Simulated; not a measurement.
# Na2Au: ions taken out, part 2 of 4

The task, for Na2Au: relax the crystal and see what removing or replacing Na costs.

DFT PBE, scalar-relativistic, plane waves, PAW. Earlier steps stand in the parts before.

### 3 Full relaxation

The input, input.yaml:

```yaml
crystal:
  lattice:
    - [-3.7085, 3.7085, 2.761]
    - [3.7085, -3.7085, 2.761]
    - [3.7085, 3.7085, -2.761]
  atoms:
    - { symbol: Na, position: [0.658, 0.158, 0.816] }
    - { symbol: Na, position: [0.158, 0.342, 0.5] }
    - { symbol: Na, position: [0.342, 0.842, 0.184] }
    - { symbol: Na, position: [0.842, 0.658, 0.5] }
    - { symbol: Au, position: [0.25, 0.25, 0.0] }
    - { symbol: Au, position: [0.75, 0.75, 0.0] }
basis:
  ecutwfc: 420
kpoints:
  mp_grid: { grid: [8, 8, 8] }
hamiltonian:
  xc: pbe
scf:
  occupations: { method: gaussian, width: 0.1 }
output:
  forces: true
  stress: true
  eigenvalues: true
relax:
  adjacent_minimum: "off"
  f_tol: 0.02
  max_steps: 70
  cell: { stress_tol: 0.1 }
```

The run is started by

```sh
> dft run input.yaml --threads 2 --pin off --max-ram 5120MiB --backend cpu --events-out ev --progress --plain --runs-dir out
```

The log of the run:

```text
Warning: RAYON_NUM_THREADS=2 ignored (pool sized by the plan → 2); use --threads N
Engine: dft, aarch64-unknown-linux-gnu
Pseudopotentials: kind: paw
Pseudopotential: Na, paw, valence charge 9, recommended cutoff 420 eV (normal), Na.paw
Pseudopotential: Au, paw, valence charge 19, recommended cutoff 420 eV (normal), Au.paw
Functional definition: PBE
  parameter kappa = 0.804
  parameter beta = 0.06672455060314922
  exchange = pbe_x(kappa = kappa, mu = beta*pi^2/3)
  correlation = pbe_c(beta = beta)
Crystal: 6 atoms, lattice volume = 151.888 Å³
Basis set: ecut = 420 eV, 2977 PW (Γ), exchange–correlation on 80×80×80 points (8 copies of the dense FFT grid, shifted against one another)
Bands: 45, of which v1, the nominal top of the filled ones, is band 37 counted from 1 (36 counted from 0)
Symmetry: 16 space group operations
Space group: I4/mcm (ITA 140), of the structure as read, at distance tolerance 5.3e-5 Å
k-points: 59 of 512
Non-local potential: Na, projectors of the file, l = 0: 3, l = 1: 2, l = 2: 1
Non-local potential: Au, projectors of the file, l = 0: 3, l = 1: 2, l = 2: 2, l = 3: 1
PAW form: soft (Blöchl's): semilocal exchange-correlation on the pseudo side does not see the compensation charge
PAW one-centre angular grid: Na, 110 points (default); XC on 64 Gauss nodes
PAW one-centre angular grid: Au, 590 points (default); XC on 64 Gauss nodes
Initial density: superposition of atomic densities (neutral atoms: chi_scale 0, normalization atom), corrected by the library's trained network
Initial wavefunctions: pseudopotential atomic-orbital guess
Functional: x = pbe(κ = 0.804, μ = 0.2195149727645171), c = pbe(β = 0.06672455060314922)
SCF iter   1: F=—  HF=-32245.941833 eV  |F-HF|=—  |Δ(HF+E_count)|=         —  Δρ=1.58e-3  dr2=9.59e-3  ethr=1.77e-3  ⟨swp⟩=7.4  Hψ=10061  notcnv=0  defer=14
preconditioner: auto → Kerker (q_TF=auto, 2.420 Å⁻¹)  [metal: Δε(μ)=0.008 eV  Ē_g=6.996 eV  σ=0.100 eV  W_gap=0.04  n_scr=38 (ndim 8)  ℏωp=15.4 eV  f_vac=0.000  D(μ)=2.84/eV (n_scr^D=16)]
SCF iter   2: F=—  HF=-32245.942096 eV  |F-HF|=—  |Δ(HF+E_count)|=   2.63e-4  Δρ=7.56e-4  dr2=2.53e-3  ethr=1.30e-5  ⟨swp⟩=1.7  Hψ=3541  notcnv=0  defer=17
SCF iter   3: F=—  HF=-32245.941923 eV  |F-HF|=—  |Δ(HF+E_count)|=   1.73e-4  Δρ=3.55e-4  dr2=5.75e-4  ethr=3.42e-6  ⟨swp⟩=1.8  Hψ=2584  notcnv=0  defer=17
SCF iter   4: F=—  HF=-32245.941886 eV  |F-HF|=—  |Δ(HF+E_count)|=   3.71e-5  Δρ=1.05e-4  dr2=2.25e-5  ethr=7.77e-7  ⟨swp⟩=2.0  Hψ=3278  notcnv=0  defer=17
SCF iter   5: F=—  HF=-32245.941889 eV  |F-HF|=—  |Δ(HF+E_count)|=   3.47e-6  Δρ=4.24e-5  dr2=3.85e-6  ethr=3.04e-8  ⟨swp⟩=2.0  Hψ=3280  notcnv=0  defer=17
SCF iter   6: F=—  HF=-32245.941890 eV  |F-HF|=—  |Δ(HF+E_count)|=   3.83e-7  Δρ=1.52e-5  dr2=4.86e-7  ethr=5.20e-9  ⟨swp⟩=2.0  Hψ=3993  notcnv=0  defer=17
SCF iter   7: F=—  HF=-32245.941890 eV  |F-HF|=—  |Δ(HF+E_count)|=   3.95e-8  Δρ=6.22e-6  dr2=1.69e-7  ethr=1.35e-10  ⟨swp⟩=9.9  Hψ=11238  notcnv=0
SCF iter   8: F=-32245.941890 eV  HF=-32245.941890 eV  |F-HF|=7.28e-12  |Δ(HF+E_count)|=   2.93e-8  Δρ=1.73e-6  dr2=7.60e-9  ethr=1.35e-10  ⟨swp⟩=4.4  Hψ=8405  notcnv=0
SCF 1 converged in 8 iterations: F = -32245.941890 eV  dr2 = 7.60e-9
relax step   1: F+E_penalty+E_count = -32245.94188974 eV  Δ(F+E_penalty+E_count) = +0.000e0 eV  max|allowed force component| = 1.678e-1 eV/Å  Δτ_max = 0.0000 Å  P = +0.312 GPa  Ω = 151.888 Å³  (8 SCF iters, dr2 threshold 1.00e-7 eV, accepted)
Crystal: 6 atoms, lattice volume = 153.348 Å³
Basis set: ecut = 420 eV, 3017 PW (Γ), exchange–correlation on 80×80×80 points (8 copies of the dense FFT grid, shifted against one another)
Initial density: handed on by an earlier stage of this run
Initial wavefunctions: those handed on with the density
iter 1 solved again at ethr=1.30e-4 eV; its pass at ethr=3.10e-3 eV (dr2=9.59e-2 eV) is discarded
SCF iter   1: F=—  HF=-32246.039340 eV  |F-HF|=—  |Δ(HF+E_count)|=         —  Δρ=7.15e-3  dr2=9.76e-2  ethr=1.30e-4  ⟨swp⟩=1.1  Hψ=11742  notcnv=0
preconditioner: auto → Kerker (q_TF=auto, 2.416 Å⁻¹)  [metal: Δε(μ)=0.016 eV  Ē_g=7.033 eV  σ=0.100 eV  W_gap=0.09  n_scr=38 (ndim 8)  ℏωp=15.3 eV  f_vac=0.000  D(μ)=2.28/eV (n_scr^D=12)]
SCF iter   2: F=—  HF=-32246.018418 eV  |F-HF|=—  |Δ(HF+E_count)|=   2.09e-2  Δρ=4.12e-3  dr2=4.21e-2  ethr=1.30e-4  ⟨swp⟩=1.0  Hψ=2655  notcnv=0
SCF iter   3: F=—  HF=-32246.003487 eV  |F-HF|=—  |Δ(HF+E_count)|=   1.49e-2  Δρ=7.28e-4  dr2=2.76e-3  ethr=5.69e-5  ⟨swp⟩=2.3  Hψ=3936  notcnv=0
SCF iter   4: F=—  HF=-32246.002791 eV  |F-HF|=—  |Δ(HF+E_count)|=   6.96e-4  Δρ=3.74e-4  dr2=4.19e-4  ethr=3.73e-6  ⟨swp⟩=1.8  Hψ=2725  notcnv=0
SCF iter   5: F=—  HF=-32246.002675 eV  |F-HF|=—  |Δ(HF+E_count)|=   1.16e-4  Δρ=9.80e-5  dr2=2.43e-5  ethr=5.66e-7  ⟨swp⟩=2.6  Hψ=4101  notcnv=0
SCF iter   6: F=—  HF=-32246.002680 eV  |F-HF|=—  |Δ(HF+E_count)|=   5.50e-6  Δρ=2.98e-5  dr2=2.42e-6  ethr=3.28e-8  ⟨swp⟩=2.2  Hψ=3659  notcnv=0
SCF iter   7: F=-32246.002681 eV  HF=-32246.002681 eV  |F-HF|=4.98e-8  |Δ(HF+E_count)|=   5.19e-7  Δρ=9.21e-6  dr2=1.63e-7  ethr=8.11e-10  ⟨swp⟩=6.4  Hψ=10207  notcnv=0
SCF 2 converged in 7 iterations: F = -32246.002681 eV  dr2 = 1.63e-7
relax step   2: F+E_penalty+E_count = -32246.00268090 eV  Δ(F+E_penalty+E_count) = -6.079e-2 eV  max|allowed force component| = 8.921e-2 eV/Å  Δτ_max = 0.0649 Å  P = +0.055 GPa  Ω = 153.348 Å³  energy of the carried Pulay correction = -1.376e-4 eV  (7 SCF iters, dr2 threshold 6.00e-7 eV, accepted)
Crystal: 6 atoms, lattice volume = 153.513 Å³
iter 1 solved again at ethr=9.71e-5 eV; its pass at ethr=3.10e-3 eV (dr2=7.19e-2 eV) is discarded
SCF iter   1: F=—  HF=-32246.060391 eV  |F-HF|=—  |Δ(HF+E_count)|=         —  Δρ=7.51e-3  dr2=7.35e-2  ethr=9.71e-5  ⟨swp⟩=1.2  Hψ=11770  notcnv=0
preconditioner: auto → Kerker (q_TF=auto, 2.416 Å⁻¹)  [metal: Δε(μ)=0.014 eV  Ē_g=7.020 eV  σ=0.100 eV  W_gap=0.08  n_scr=34 (ndim 8)  ℏωp=15.3 eV  f_vac=0.000  D(μ)=1.90/eV (n_scr^D=12)]
SCF iter   2: F=—  HF=-32246.041811 eV  |F-HF|=—  |Δ(HF+E_count)|=   1.86e-2  Δρ=4.31e-3  dr2=3.26e-2  ethr=9.71e-5  ⟨swp⟩=1.0  Hψ=2655  notcnv=0
SCF iter   3: F=—  HF=-32246.028363 eV  |F-HF|=—  |Δ(HF+E_count)|=   1.34e-2  Δρ=7.33e-4  dr2=2.09e-3  ethr=4.40e-5  ⟨swp⟩=2.0  Hψ=3967  notcnv=0
SCF iter   4: F=—  HF=-32246.027850 eV  |F-HF|=—  |Δ(HF+E_count)|=   5.12e-4  Δρ=3.27e-4  dr2=2.91e-4  ethr=2.82e-6  ⟨swp⟩=1.8  Hψ=2726  notcnv=0
SCF iter   5: F=—  HF=-32246.027774 eV  |F-HF|=—  |Δ(HF+E_count)|=   7.63e-5  Δρ=1.08e-4  dr2=2.54e-5  ethr=3.93e-7  ⟨swp⟩=2.2  Hψ=4317  notcnv=0
SCF iter   6: F=—  HF=-32246.027785 eV  |F-HF|=—  |Δ(HF+E_count)|=   1.04e-5  Δρ=3.43e-5  dr2=2.78e-6  ethr=3.44e-8  ⟨swp⟩=2.1  Hψ=3997  notcnv=0
SCF iter   7: F=-32246.027786 eV  HF=-32246.027786 eV  |F-HF|=2.72e-8  |Δ(HF+E_count)|=   1.59e-6  Δρ=1.12e-5  dr2=2.60e-7  ethr=8.11e-10  ⟨swp⟩=6.6  Hψ=10344  notcnv=0
SCF 3 converged in 7 iterations: F = -32246.027786 eV  dr2 = 2.60e-7
relax step   3: F+E_penalty+E_count = -32246.02778617 eV  Δ(F+E_penalty+E_count) = -2.511e-2 eV  max|allowed force component| = 1.155e-2 eV/Å  Δτ_max = 0.0724 Å  P = +0.137 GPa  Ω = 153.513 Å³  energy of the carried Pulay correction = -1.531e-4 eV  (7 SCF iters, dr2 threshold 6.00e-7 eV, accepted)
Crystal: 6 atoms, lattice volume = 155.057 Å³
iter 1 solved again at ethr=1.10e-5 eV; its pass at ethr=3.10e-3 eV (dr2=8.12e-3 eV) is discarded
SCF iter   1: F=—  HF=-32246.031863 eV  |F-HF|=—  |Δ(HF+E_count)|=         —  Δρ=2.06e-3  dr2=9.81e-3  ethr=1.10e-5  ⟨swp⟩=2.0  Hψ=10120  notcnv=0
preconditioner: auto → Kerker (q_TF=auto, 2.412 Å⁻¹)  [metal: Δε(μ)=0.017 eV  Ē_g=6.966 eV  σ=0.100 eV  W_gap=0.10  n_scr=38 (ndim 8)  ℏωp=15.2 eV  f_vac=0.001  D(μ)=1.82/eV (n_scr^D=12)]
SCF iter   2: F=—  HF=-32246.029757 eV  |F-HF|=—  |Δ(HF+E_count)|=   2.11e-3  Δρ=1.13e-3  dr2=3.46e-3  ethr=1.10e-5  ⟨swp⟩=1.0  Hψ=2655  notcnv=0
SCF iter   3: F=—  HF=-32246.028660 eV  |F-HF|=—  |Δ(HF+E_count)|=   1.10e-3  Δρ=2.40e-4  dr2=3.60e-4  ethr=4.68e-6  ⟨swp⟩=2.6  Hψ=3749  notcnv=0
SCF iter   4: F=—  HF=-32246.028542 eV  |F-HF|=—  |Δ(HF+E_count)|=   1.18e-4  Δρ=9.81e-5  dr2=4.05e-5  ethr=4.86e-7  ⟨swp⟩=2.1  Hψ=3078  notcnv=0
SCF iter   5: F=—  HF=-32246.028525 eV  |F-HF|=—  |Δ(HF+E_count)|=   1.63e-5  Δρ=4.15e-5  dr2=3.16e-6  ethr=5.48e-8  ⟨swp⟩=2.9  Hψ=4248  notcnv=0
SCF iter   6: F=—  HF=-32246.028525 eV  |F-HF|=—  |Δ(HF+E_count)|=   6.60e-7  Δρ=1.49e-5  dr2=5.99e-7  ethr=4.27e-9  ⟨swp⟩=2.0  Hψ=4092  notcnv=0
SCF iter   7: F=—  HF=-32246.028525 eV  |F-HF|=—  |Δ(HF+E_count)|=   1.60e-7  Δρ=5.60e-6  dr2=9.85e-8  ethr=8.10e-10  ⟨swp⟩=2.3  Hψ=4040  notcnv=0
SCF iter   8: F=-32246.028525 eV  HF=-32246.028525 eV  |F-HF|=1.70e-9  |Δ(HF+E_count)|=   2.11e-8  Δρ=1.82e-6  dr2=6.29e-9  ethr=1.08e-10  ⟨swp⟩=4.4  Hψ=7872  notcnv=0
SCF 4 converged in 8 iterations: F = -32246.028525 eV  dr2 = 6.29e-9
relax step   4: F+E_penalty+E_count = -32246.02852476 eV  Δ(F+E_penalty+E_count) = -7.386e-4 eV  max|allowed force component| = 5.979e-4 eV/Å  Δτ_max = 0.0168 Å  P = -0.071 GPa  Ω = 155.057 Å³  energy of the carried Pulay correction = -2.970e-4 eV  (8 SCF iters, dr2 threshold 8.02e-8 eV, accepted)
Initial wavefunctions: pseudopotential atomic-orbital guess (no wavefunctions were taken with the density)
iter 1 solved again at ethr=1.13e-7 eV; its pass at ethr=3.10e-3 eV (dr2=8.35e-5 eV) is discarded
SCF iter   1: F=—  HF=-32246.025230 eV  |F-HF|=—  |Δ(HF+E_count)|=         —  Δρ=3.74e-4  dr2=5.47e-6  ethr=1.13e-7  ⟨swp⟩=3.1  Hψ=16140  notcnv=0
preconditioner: auto → Kerker (q_TF=auto, 2.412 Å⁻¹)  [metal: Δε(μ)=0.043 eV  Ē_g=6.919 eV  σ=0.100 eV  W_gap=0.24  n_scr=38 (ndim 8)  ℏωp=15.2 eV  f_vac=0.001  D(μ)=1.85/eV (n_scr^D=12)]
SCF iter   2: F=—  HF=-32246.027948 eV  |F-HF|=—  |Δ(HF+E_count)|=   2.72e-3  Δρ=1.90e-4  dr2=1.27e-6  ethr=7.39e-9  ⟨swp⟩=2.0  Hψ=4139  notcnv=0
SCF iter   3: F=—  HF=-32246.028791 eV  |F-HF|=—  |Δ(HF+E_count)|=   8.44e-4  Δρ=1.07e-5  dr2=2.80e-8  ethr=1.72e-9  ⟨swp⟩=2.0  Hψ=4375  notcnv=0
SCF iter   4: F=—  HF=-32246.028794 eV  |F-HF|=—  |Δ(HF+E_count)|=   2.30e-6  Δρ=1.88e-6  dr2=4.25e-9  ethr=3.79e-11  ⟨swp⟩=2.2  Hψ=4334  notcnv=0
SCF iter   5: F=—  HF=-32246.028794 eV  |F-HF|=—  |Δ(HF+E_count)|=   3.06e-8  Δρ=8.12e-7  dr2=1.70e-9  ethr=5.74e-12  ⟨swp⟩=2.2  Hψ=3579  notcnv=0
SCF iter   6: F=—  HF=-32246.028794 eV  |F-HF|=—  |Δ(HF+E_count)|=   2.13e-9  Δρ=2.54e-7  dr2=2.63e-10  ethr=2.30e-12  ⟨swp⟩=2.0  Hψ=3310  notcnv=0
SCF iter   7: F=-32246.028794 eV  HF=-32246.028794 eV  |F-HF|=3.64e-11  |Δ(HF+E_count)|=  2.91e-11  Δρ=1.07e-7  dr2=6.02e-11  ethr=1.00e-12  ⟨swp⟩=4.8  Hψ=8192  notcnv=0
SCF 5 converged in 7 iterations: F = -32246.028794 eV  dr2 = 6.02e-11
relax step   5: F+E_penalty+E_count = -32246.02879364 eV  Δ(F+E_penalty+E_count) = -2.689e-4 eV  max|allowed force component| = 5.953e-4 eV/Å  Δτ_max = 0.0000 Å  P = -0.073 GPa  Ω = 155.057 Å³  stress off target by 8.86e-2 GPa  SCF on the basis re-selected at this cell (its energy is not comparable with the rows above)  (7 SCF iters)
basis re-selected at this cell: Δ(F+E_penalty+E_count) = -2.689e-4 eV, ΔP = -0.001 GPa vs the last step (what re-selecting the basis moved, of the pressure what is left beyond the Pulay correction that the steps carried, after the strain that the cell walked since its last selection, with what the two solves' SCF thresholds leave and, on support functions, any second-order correction that the steps lacked; it is no measure of the basis error at this ecutwfc). This SCF's stress stands 8.86e-2 GPa from its target on what of the cell is left free (relax.cell.stress_tol is 1.00e-1 GPa) and its largest allowed force component is 5.95e-4 eV/Å (relax.f_tol is 2.00e-2 eV/Å): within both
SCF converged after 7 iterations
Free energy (F): -32246.028794 eV
Harris-Foulkes:  -32246.028794 eV  (|F-HF|=3.64e-11)
Internal energy: -32246.019558 eV  (E = F + TS)
E sigma→0 (E₀):  -32246.024176 eV
Entropy (-TS):   -0.009236 eV (-1.539 meV/atom)
Fermi energy:    6.372866 eV
--- Per-component energies (eV) ---
  E_band       = -1732.148234
  E_kinetic    = 1693.896221
  E_local      = -11616.326962  (includes V_loc(G=0)·N_el)
  E_nonlocal   = 605.853188
  E_hartree    = 4608.911985
  E_xc         = -611.978938
  E_vxc        = -750.576504  (∫ρ·V_xc dr)
  E_paw        = -20465.275632  (= ΣΔE_a)
  E_vpaw       = -882.821451  (= ΣTr[D̂ρ^β])
  E_aug_tail   = 0.002716  (compensation charges beyond the density's cutoff)
  E_ewald      = -6461.102135
  E_smearing   = -0.009236  (= −TS)
  E_closure    = -0.000000  (closes the sum)
  Σ components = -32246.028794   (vs F -32246.028794, Δ=0.00e0)
--- Forces (eV/Å), atoms counted from 1 ---
  atom   1  Na     0.00059534     0.00059534     0.00000000
  atom   2  Na    -0.00059534     0.00059534     0.00000000
  atom   3  Na    -0.00059534    -0.00059534     0.00000000
  atom   4  Na     0.00059534    -0.00059534     0.00000000
  atom   5  Au    -0.00000000     0.00000000     0.00000000
  atom   6  Au    -0.00000000     0.00000000     0.00000000
  max |Σ_I F_I| component: 4.34e-18 eV/Å
--- Stress (GPa, compression-positive) ---
       -0.064531       0.000000       0.000000
        0.000000      -0.064531       0.000000
        0.000000       0.000000      -0.088603
  P = ⅓ Tr σ = -0.0726 GPa (-0.726 kbar)
--- Band table (eV; the first three rows and the last of 59) ---
  k-point 0: bands = ["-98.9399", "-98.9352", "-50.4400", "-50.3670", "-50.3670", "-50.3559", "-50.3559", "-50.3110", "-46.1799", "-46.1782", "-46.1747", "-46.1747", "-18.1456", "-18.1456", "-18.1410", "-18.1358", "-18.1149", "-18.1149", "-18.1036", "-18.0901", "-18.0646", "-18.0646", "-18.0595", "-18.0544", "0.2042", "1.5696", "1.6792", "1.6792", "2.1744", "2.3994", "2.6832", "2.7201", "3.1839", "3.4850", "3.4850", "7.1162", "7.2504", "7.2504", "7.7177", "8.0803", "9.0371", "9.0371", "9.5188", "10.1726", "11.3407"]
  k-point 1: bands = ["-98.9399", "-98.9352", "-50.4400", "-50.3670", "-50.3670", "-50.3559", "-50.3559", "-50.3110", "-46.1798", "-46.1782", "-46.1748", "-46.1747", "-18.1460", "-18.1457", "-18.1401", "-18.1360", "-18.1153", "-18.1148", "-18.1028", "-18.0905", "-18.0651", "-18.0649", "-18.0592", "-18.0546", "0.2339", "1.6132", "1.6769", "1.6897", "2.1879", "2.3886", "2.6876", "2.7120", "3.1647", "3.4850", "3.4850", "6.1620", "7.3259", "7.6414", "7.9518", "7.9813", "8.7827", "9.3738", "9.7554", "10.5779", "11.1839"]
  k-point 2: bands = ["-98.9399", "-98.9352", "-50.4400", "-50.3670", "-50.3670", "-50.3559", "-50.3559", "-50.3110", "-46.1795", "-46.1783", "-46.1749", "-46.1747", "-18.1470", "-18.1459", "-18.1388", "-18.1351", "-18.1169", "-18.1144", "-18.1008", "-18.0915", "-18.0664", "-18.0655", "-18.0585", "-18.0551", "0.3038", "1.6713", "1.7152", "1.7380", "2.2356", "2.3631", "2.6904", "2.6983", "3.1225", "3.4850", "3.4851", "5.1685", "7.4146", "7.5868", "7.7793", "8.4151", "8.4728", "10.0261", "10.1405", "10.8858", "11.2282"]
  k-point 58: bands = ["-98.9399", "-98.9352", "-50.4400", "-50.3671", "-50.3671", "-50.3559", "-50.3559", "-50.3110", "-46.1784", "-46.1784", "-46.1753", "-46.1751", "-18.1574", "-18.1381", "-18.1375", "-18.1244", "-18.1244", "-18.1173", "-18.0954", "-18.0954", "-18.0782", "-18.0586", "-18.0586", "-18.0549", "0.4996", "1.7425", "1.7425", "2.1815", "2.4121", "2.5703", "2.6194", "2.7318", "2.8985", "3.4848", "3.4848", "5.1325", "5.1325", "6.3477", "6.5467", "7.1044", "11.0950", "11.0950", "11.5301", "11.5952", "13.1975"]
--- Relaxed structure (4 steps of the walk, 4 accepted, 1 SCFs on fresh bases) ---
  F+E_penalty+E_count = -32246.02879364 eV   max|allowed force component| = 5.953e-4 eV/Å   (the final SCF, on the basis selected at the relaxed cell)
  cell:  # Å, volume = 155.0568 Å³
    - [-3.68465282821643, 3.68465282821643, 2.855207421697593]
    - [3.68465282821643, -3.68465282821643, 2.855207421697593]
    - [3.68465282821643, 3.68465282821643, -2.855207421697593]
  atoms:
    - { symbol: Na, position: [0.6727012246989257, 0.1727012246989257, 0.8454024493978511] }
    - { symbol: Na, position: [0.17270122469892563, 0.3272987753010744, 0.5] }
    - { symbol: Na, position: [0.3272987753010743, 0.8272987753010743, 0.15459755060214872] }
    - { symbol: Na, position: [0.8272987753010743, 0.6727012246989257, 0.5] }
    - { symbol: Au, position: [0.24999999999999997, 0.24999999999999997, -4.677695769116375e-19] }
    - { symbol: Au, position: [0.75, 0.75, -4.677695769116374e-19] }
```

Run time: 42 s. Hardware: 2 threads of Arm Neoverse V2, shared host; peak memory 0.59 GiB.

The steps of the relaxation:

| step | energy from step 1 (eV/cell) | largest force component (eV/Å) | pressure (GPa) | volume (Å³) |
| --- | --- | --- | --- | --- |
| 1 | 0.0000 | 0.1678 | 0.31 | 151.89 |
| 2 | -0.0608 | 0.0892 | 0.05 | 153.35 |
| 3 | -0.0859 | 0.0115 | 0.14 | 153.51 |
| 4 | -0.0866 | 0.0006 | -0.07 | 155.06 |
| 5 | -0.0869 | 0.0006 | -0.07 | 155.06 |

Step 1 is the start. Step 5 repeats the geometry before it on a plane-wave basis chosen anew for that cell, so its energy need not be comparable with the rows above.

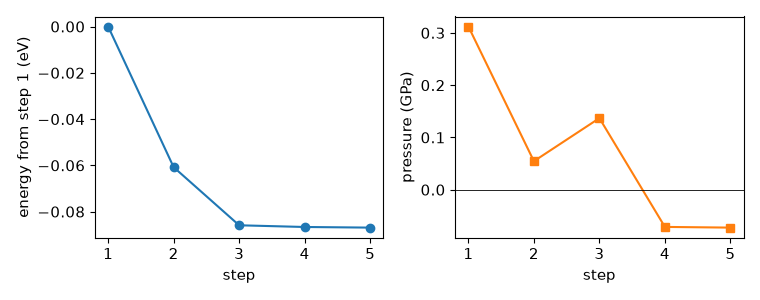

Energy and pressure along the relaxation.

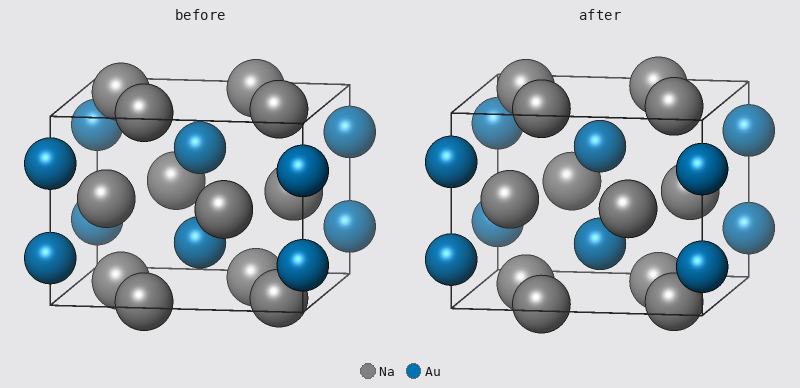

Before and after, at one scale.

Lengths and angles in the start's conventional setting:

|  | before | after | change |
| --- | --- | --- | --- |
| a (Å) | 7.417 | 7.369 | -0.6 % |
| b (Å) | 7.417 | 7.369 | -0.6 % |
| c (Å) | 5.522 | 5.710 | +3.4 % |
| volume (Å³/atom) | 25.31 | 25.84 | +2.1 % |
| shortest distance (Å) | 2.761 | 2.855 | +3.4 % |
| space group (0.01 Å) | I4/mcm | I4/mcm | same |

The run keeps the 16 symmetry operations of the start, so it could not have lowered the symmetry.

(Continued in part 3 of 4.)
